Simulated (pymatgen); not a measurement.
# Diffraction lines of ErCo₂Ge₂

ErCo₂Ge₂ is tetragonal, space group I4/mmm (No. 139). The neutron powder pattern was calculated from the crystal structure from 5° to 90° for neutrons of 1.5402 Å (kinematic theory, the nuclei alone scatter, B factors of 0.7 to 0.9 Å²). Lines under 0.5 % of the strongest are left out.

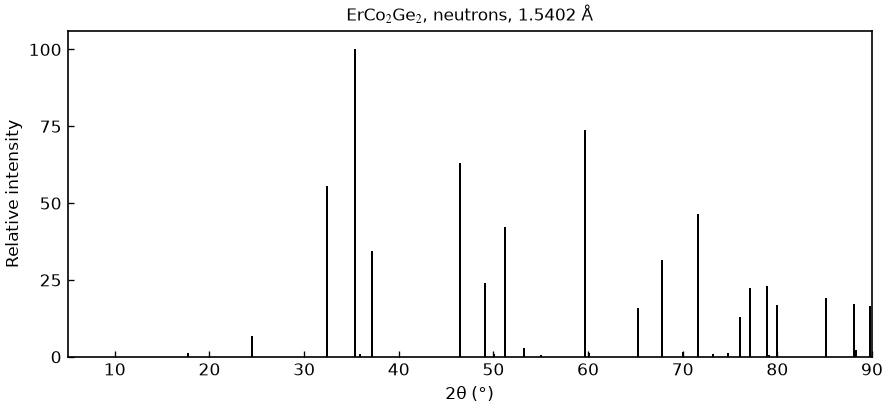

**What d belongs to the highest line, at 2θ = 35.37°?** d = λ / (2 sin θ) = 1.5402 / (2 × sin 17.685°) = 2.535 Å; the planes are (103).

**Where would the line at 46.46° stand with neutrons of 1.8 Å?** The spacing stays at 1.953 Å, so sin θ = 1.8 / (2 × 1.953) = 0.4608 and 2θ = 54.9°.

**(200) stands at 46.46° and (008) at 76.06°. What are a and c of this tetragonal cell?** (200) gives a = d√(h² + k²) = 1.953 × 2.000 = 3.91 Å; (008) gives c = 8d = 8 × 1.250 = 10.00 Å.

Run time: 1.1 s on 1 thread of Intel Xeon 6975P-C (Granite Rapids), shared host (pymatgen, neutron powder pattern, ErCo2Ge2).
